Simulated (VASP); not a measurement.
# Mg3Sb2 with LDA: from relaxation to properties, part 2 of 6

How well does LDA reproduce what experiment finds for Mg3Sb2? The cell is relaxed first, and properties follow on it. The start is a cell from a database of measured crystal structures.

VASP 6.6.1; LDA; plane waves and PAW (Mg, Sb).

Still holding for the runs below: The gap is under twice the smearing width, so the edge states are partly filled and the run can't tell a small gap from a semimetal.

So far, gap on the k-mesh (eV): step 2 (full relaxation (LDA)) 0.147.

The database entry behind the starting cell differs from later determinations by our own check (about 0.5 % long), so it need not match the best structure at ambient conditions.

**3. Second relaxation**

A relaxation keeps the plane waves of the cell it began with, so it is repeated from the new cell, on a basis made for it.

The input, INCAR:

```
SYSTEM = Mg3Sb2
PREC = Accurate
ENCUT = 400
EDIFF = 1E-06
NELM = 100
ISMEAR = 1
SIGMA = 0.2
LREAL = .FALSE.
ALGO = Normal
GGA = CA
NBANDS = 14
LORBIT = 11
LWAVE = .FALSE.
LCHARG = .FALSE.
KPAR = 4
IBRION = 2
NSW = 60
ISIF = 3
EDIFFG = -0.01
```

The input, POSCAR:

```
Mg3Sb2
1.0
    4.4993315010      0.0000000000      0.0000000000
   -2.2496657505      3.8965353799      0.0000000000
    0.0000000000      0.0000000000      7.1170229015
Mg Sb
3 2
Direct
    0.3333333333      0.6666666667      0.6322715899
    0.6666666667      0.3333333333      0.3677284101
    0.0000000000      0.0000000000      0.0000000000
    0.3333333333      0.6666666667      0.2243603282
    0.6666666667      0.3333333333      0.7756396718
```

The input, KPOINTS:

```
Automatic mesh
0
Gamma
6 6 3
0 0 0
```

Potentials, in the order of the species: Mg and Sb (LDA family, release 64).

On the command line:

```
$ mpirun -np 4 vasp_std
```

The log of the run:

```text
[... set-up lines as in an earlier step ...]
 entering main loop
       N       E                     dE             d eps       ncg     rms          rms(c)
DAV:   1     0.386489964780E+02    0.38649E+02   -0.44153E+03   476   0.694E+02
DAV:   2    -0.147755951661E+02   -0.53425E+02   -0.49126E+02   612   0.116E+02
DAV:   3    -0.177278793448E+02   -0.29523E+01   -0.29172E+01   626   0.296E+01
DAV:   4    -0.177620149324E+02   -0.34136E-01   -0.34129E-01   560   0.391E+00
DAV:   5    -0.177626338546E+02   -0.61892E-03   -0.61892E-03   620   0.572E-01    0.471E+00
DAV:   6    -0.171931583389E+02    0.56948E+00   -0.66886E-01   554   0.348E+00    0.279E+00
DAV:   7    -0.170673916348E+02    0.12577E+00   -0.43095E-01   608   0.284E+00    0.105E+00
DAV:   8    -0.170620016610E+02    0.53900E-02   -0.24167E-02   554   0.861E-01    0.595E-02
DAV:   9    -0.170618766101E+02    0.12505E-03   -0.84753E-04   572   0.191E-01    0.463E-02
DAV:  10    -0.170618799700E+02   -0.33599E-05   -0.56996E-05   626   0.468E-02    0.203E-02
DAV:  11    -0.170618821980E+02   -0.22280E-05   -0.15457E-05   542   0.189E-02    0.553E-03
DAV:  12    -0.170618812187E+02    0.97935E-06   -0.34501E-06   566   0.900E-03
   1 F= -.17061881E+02 E0= -.17062512E+02  d E =-.170619E+02
 curvature:   0.00 expect dE= 0.000E+00 dE for cont linesearch  0.000E+00
 trial: gam= 0.00000 g(F)=  0.700E-06 g(S)=  0.334E-04 ort = 0.000E+00 (trialstep = 0.100E+01)
 search vector abs. value=  0.341E-04
 reached required accuracy - stopping structural energy minimisation
```

Run time: 6.2 s. Hardware: 4 MPI ranks of Intel Xeon Platinum 8259CL at 2.50GHz (Skylake/Cascade Lake), shared host; peak memory 0.67 GiB; 23 s of CPU time.

OUTCAR, selected parts (step 3):

```text
  LATTYP: Found a hexagonal cell.
 ALAT       =     4.4993315010
 C/A-ratio  =     1.5817956290

The static configuration has the point symmetry D_3d.

 Found     17 irreducible k-points:

   ENCUT  =  400.0 eV  29.40 Ry    5.42 a.u.   7.34  7.34 11.61*2*pi/ulx,y,z

   NELECT =      16.0000    total number of electrons

 E-fermi :   4.8110

 k-point     1 :       0.0000    0.0000    0.0000
  band No.  band energies     occupation
    ...
      4       3.5924      2.00000
      5       3.5924      2.00000
      6       4.3326      2.00371
      7       4.3326      2.00371
      8       4.7634      1.39053
      9       5.9827     -0.00000
     10       5.9904     -0.00000
     11       7.8016     -0.00000
     12       7.8016     -0.00000
     13       8.5875     -0.00000
    ...

 k-point     2 :       0.1667    0.0000    0.0000
  band No.  band energies     occupation
    ...
      4       2.1364      2.00000
      5       3.0112      2.00000
      6       3.1166      2.00000
      7       4.2875      2.00135
      8       4.4606      2.03270
      9       6.3836     -0.00000
     10       7.0610     -0.00000
     11       7.7088     -0.00000
     12       8.1185     -0.00000
     13       8.1478     -0.00000
    ...

  Total       -0.0325803     -0.0325803     -0.0366316      0.0000000      0.0000000      0.0000000
  in kB       -0.4183509     -0.4183509     -0.4703725      0.0000000      0.0000000      0.0000000
  external PRESSURE =      -0.4356914 kB  Pullay stress =       0.0000000 kB

  energy-cutoff  :      400.00
  volume of cell :      124.77
      direct lattice vectors                 reciprocal lattice vectors
     4.499331501  0.000000000  0.000000000     0.222255239  0.128319122  0.000000000
    -2.249665751  3.896535380  0.000000000     0.000000000  0.256638245  0.000000000
     0.000000000  0.000000000  7.117022902     0.000000000  0.000000000  0.140508189

 POSITION                                       TOTAL-FORCE (eV/Angst)
 -----------------------------------------------------------------------------------
     -0.00000      2.59769      4.49989        -0.000000      0.000000     -0.002694
      2.24967      1.29885      2.61713        -0.000000      0.000000      0.002694
      0.00000      0.00000      0.00000         0.000000      0.000000      0.000000
     -0.00000      2.59769      1.59678         0.000000     -0.000000      0.000035
      2.24967      1.29885      5.52025        -0.000000     -0.000000     -0.000035
 -----------------------------------------------------------------------------------
    total drift:                               -0.000000      0.000000     -0.000000

  FREE ENERGIE OF THE ION-ELECTRON SYSTEM (eV)
  ---------------------------------------------------
  free  energy   TOTEN  =       -17.0618812187 eV

  energy  without entropy=      -17.0637726821  energy(sigma->0) =      -17.06251171

 total charge
# of ion       s       p       d       tot
------------------------------------------
    1        0.192   0.147   0.026   0.365
    2        0.192   0.147   0.026   0.365
    3        0.158   0.111   0.022   0.291
    4        1.128   1.456   0.014   2.597
    5        1.128   1.456   0.014   2.597
--------------------------------------------------
tot          2.799   3.316   0.101   6.216

[... 4 parts as in an earlier step ...]

[... 7 further parts left out ...]
```

CONTCAR:

```
Mg3Sb2
   1.00000000000000
     4.4993315010000003    0.0000000000000000    0.0000000000000000
    -2.2496657505000002    3.8965353799000000    0.0000000000000000
     0.0000000000000000    0.0000000000000000    7.1170229015000004
  Mg              Sb
     3     2
Direct
     0.3333333332999970    0.6666666667000030    0.6322715899000002
     0.6666666667000030    0.3333333332999970    0.3677284100999998
     0.0000000000000000    0.0000000000000000    0.0000000000000000
     0.3333333332999970    0.6666666667000030    0.2243603281999995
     0.6666666667000030    0.3333333332999970    0.7756396718000005
```

Little changed from the start: no atom moved by 0.005 Å and no cell edge by 0.1 %.

Numbers from this step:

```yaml
pressure: -0.04357 GPa
scf_cycles_over_all_ionic_steps: 12
gap_on_the_k_mesh: 0.1474 eV
```

It ends with a largest force of 0.003 eV/Å and a pressure of -0.04 GPa. The volume moved by under 0.01 %: the run met its threshold at the first step.

**4. Single point with fields (LDA)**

A single point on the relaxed cell gives a clean self-consistent state, with density, ELF and potential written out.

INCAR: that of step 3 with these lines changed.

```diff
@@ -13,7 +13,5 @@
 LWAVE = .FALSE.
-LCHARG = .FALSE.
-KPAR = 4
-IBRION = 2
-NSW = 60
-ISIF = 3
-EDIFFG = -0.01
+LCHARG = .TRUE.
+ISIF = 2
+LELF = .TRUE.
+LVHAR = .TRUE.
```

POSCAR is that of step 3.

KPOINTS is that of step 3.

On the command line:

```
$ mpirun -np 4 vasp_std
```

The log of the run:

```text
[banner, memory and clock lines left out]
running    4 mpi-ranks, on    1 nodes
 distrk:  each k-point on    4 cores,    1 groups
 distr:  one band on    1 cores,    4 groups

 POSCAR found type information on POSCAR MgSb
 POSCAR found :  2 types and       5 ions
 LDA part: xc-table for (Slater(with rela. corr.)+CA(PZ))
 , standard interpolation
|                                                                             |
|           W    W    AA    RRRRR   N    N  II  N    N   GGGG   !!!           |
|           W    W   A  A   R    R  NN   N  II  NN   N  G    G  !!!           |
|           W    W  A    A  R    R  N N  N  II  N N  N  G       !!!           |
|           W WW W  AAAAAA  RRRRR   N  N N  II  N  N N  G  GGG   !            |
|           WW  WW  A    A  R   R   N   NN  II  N   NN  G    G                |
|           W    W  A    A  R    R  N    N  II  N    N   GGGG   !!!           |
|                                                                             |
|     The number of bands has been changed from the values supplied in        |
|     The orbitals not found in the WAVECAR file will be initialized with     |
|     random numbers, which is usually adequate. For correlated               |
|     calculations, however, you should redo the groundstate calculation.     |
|     I found NBANDS = 14. Now, NBANDS = 16.                                  |
|                                                                             |

 POSCAR, INCAR and KPOINTS ok, starting setup
 FFT: planning ... GRIDC
 FFT: planning ... GRID_SOFT
 FFT: planning ... GRID
 WAVECAR not read
 entering main loop
       N       E                     dE             d eps       ncg     rms          rms(c)
DAV:   1     0.365921772588E+02    0.36592E+02   -0.43877E+03   544   0.612E+02
DAV:   2    -0.148218126722E+02   -0.51414E+02   -0.45829E+02   736   0.104E+02
DAV:   3    -0.177312785862E+02   -0.29095E+01   -0.28911E+01   736   0.271E+01
DAV:   4    -0.177620619070E+02   -0.30783E-01   -0.30782E-01   648   0.342E+00
DAV:   5    -0.177626359909E+02   -0.57408E-03   -0.57408E-03   768   0.500E-01    0.471E+00
DAV:   6    -0.171927731681E+02    0.56986E+00   -0.57945E-01   640   0.304E+00    0.274E+00
DAV:   7    -0.170673995232E+02    0.12537E+00   -0.39038E-01   720   0.252E+00    0.106E+00
DAV:   8    -0.170619836343E+02    0.54159E-02   -0.23411E-02   616   0.776E-01    0.696E-02
DAV:   9    -0.170618784102E+02    0.10522E-03   -0.72274E-04   704   0.170E-01    0.684E-02
DAV:  10    -0.170618805989E+02   -0.21887E-05   -0.57133E-05   656   0.424E-02    0.341E-02
DAV:  11    -0.170618824392E+02   -0.18403E-05   -0.23673E-05   624   0.207E-02    0.518E-03
DAV:  12    -0.170618812283E+02    0.12109E-05   -0.35413E-06   656   0.890E-03    0.347E-03
DAV:  13    -0.170618812518E+02   -0.23553E-07   -0.30481E-07   360   0.251E-03
   1 F= -.17061881E+02 E0= -.17062512E+02  d E =0.189148E-02
```

Wall time 7.4 s (4 MPI ranks); peak memory 0.51 GiB.

OUTCAR, selected parts (step 4):

```text
The static configuration has the point symmetry D_3d.

 Found     17 irreducible k-points:

   k-points           NKPTS =     17   k-points in BZ     NKDIM =     17   number of bands    NBANDS=     16

   NELECT =      16.0000    total number of electrons

 E-fermi :   4.8110

 k-point     1 :       0.0000    0.0000    0.0000
  band No.  band energies     occupation
    ...
      4       3.5925      2.00000
      5       3.5925      2.00000
      6       4.3327      2.00371
      7       4.3327      2.00371
      8       4.7634      1.39062
      9       5.9827     -0.00000
     10       5.9904     -0.00000
     11       7.8016     -0.00000
     12       7.8016     -0.00000
     13       8.5875     -0.00000
    ...

 k-point     2 :       0.1667    0.0000    0.0000
  band No.  band energies     occupation
    ...
      4       2.1364      2.00000
      5       3.0113      2.00000
      6       3.1166      2.00000
      7       4.2875      2.00135
      8       4.4606      2.03269
      9       6.3836     -0.00000
     10       7.0610     -0.00000
     11       7.7088     -0.00000
     12       8.1185     -0.00000
     13       8.1479     -0.00000
    ...

  Total       -0.0334980     -0.0334980     -0.0376987     -0.0000000      0.0000000     -0.0000000
  in kB       -0.4301353     -0.4301353     -0.4840748     -0.0000000      0.0000000     -0.0000000
  external PRESSURE =      -0.4481151 kB  Pullay stress =       0.0000000 kB

 POSITION                                       TOTAL-FORCE (eV/Angst)
 -----------------------------------------------------------------------------------
     -0.00000      2.59769      4.49989         0.000000     -0.000000     -0.002689
      2.24967      1.29885      2.61713         0.000000      0.000000      0.002689
      0.00000      0.00000      0.00000        -0.000000      0.000000      0.000000
     -0.00000      2.59769      1.59678        -0.000000      0.000000     -0.000060
      2.24967      1.29885      5.52025         0.000000     -0.000000      0.000060
 -----------------------------------------------------------------------------------
    total drift:                               -0.000000      0.000000     -0.000000

  FREE ENERGIE OF THE ION-ELECTRON SYSTEM (eV)
  ---------------------------------------------------
  free  energy   TOTEN  =       -17.0618812518 eV

  energy  without entropy=      -17.0637727329  energy(sigma->0) =      -17.06251175

[... 8 parts as in an earlier step ...]

[... 5 further parts left out ...]
```

This step gave:

```
SCF cycles : 13
bands      : 16
pressure   : -0.04481 GPa
```

Valence electrons inside each PAW sphere by angular momentum. Sphere charges, by row:

| atom | s (e) | p (e) | d (e) | tot (e) |
| --- | --- | --- | --- | --- |
| Mg1 | 0.192 | 0.147 | 0.026 | 0.365 |
| Mg2 | 0.192 | 0.147 | 0.026 | 0.365 |
| Mg3 | 0.158 | 0.111 | 0.022 | 0.291 |
| Sb4 | 1.128 | 1.456 | 0.014 | 2.597 |
| Sb5 | 1.128 | 1.456 | 0.014 | 2.597 |

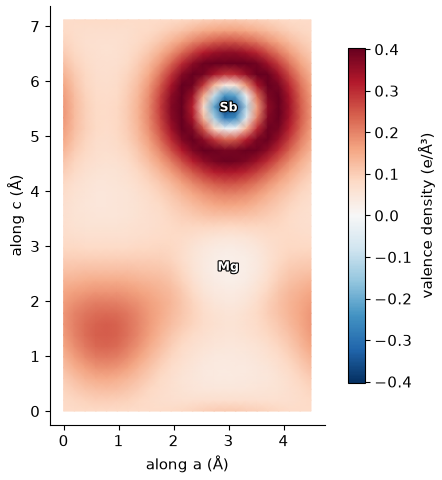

Valence density in the ac plane at fractional y = 0.333, with atoms of Mg and Sb within 0.2 Å of it. It is the smooth field of the valence electrons, not physical close to the nuclei.

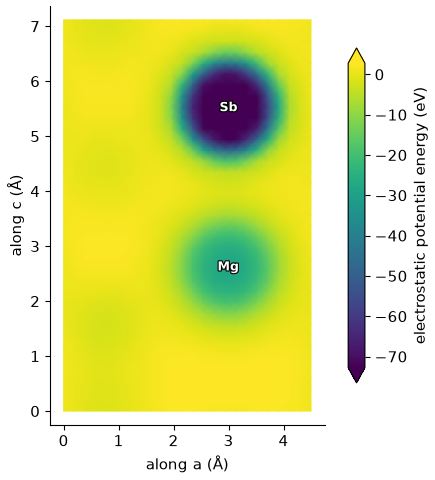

Electrostatic potential energy in the ac plane at fractional y = 0.333, with atoms of Mg and Sb within 0.2 Å of it. With pseudopotentials it is smooth inside the atoms' cores, unlike the true potential.

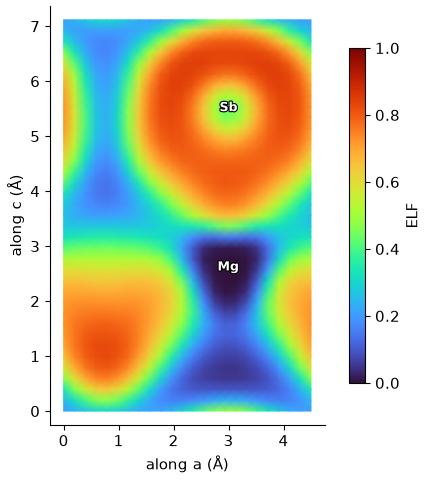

ELF in the ac plane at fractional y = 0.333, with atoms of Mg and Sb within 0.2 Å of it. It is the smooth field of the valence electrons, not physical close to the nuclei.

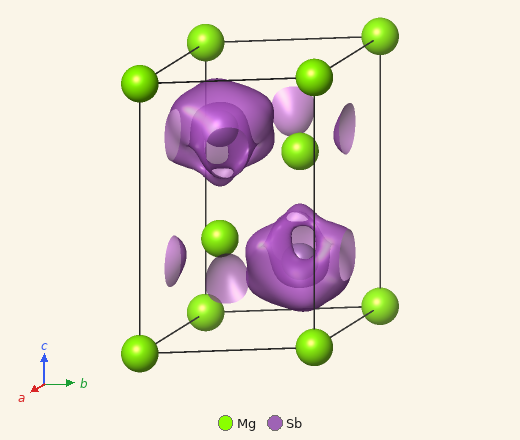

Surface of ELF = 0.79.

In this run the pressure is -0.04 GPa, small enough to go on.

(Part 2 of 6 ends here.)

[Lines on the potential files, build, host, timing and source positions are cut from VASP's logs without a mark.]

[Logs are printed without paths, hosts, clocks, repeated set-up lines and the standing remarks that a program may print on its own settings, such as how far it seeks lower states.]

[Hosts, paths, dates, database ids (printed as entryN), source tags and the programs' standing remarks are cut or masked in the printed files.]

[A measured line is paired with the nearest computed mode of its activity, which favours agreement.]

[In band tables of VASP the shares of atoms and orbitals are scaled to a sum of 1 inside the atoms' spheres.]
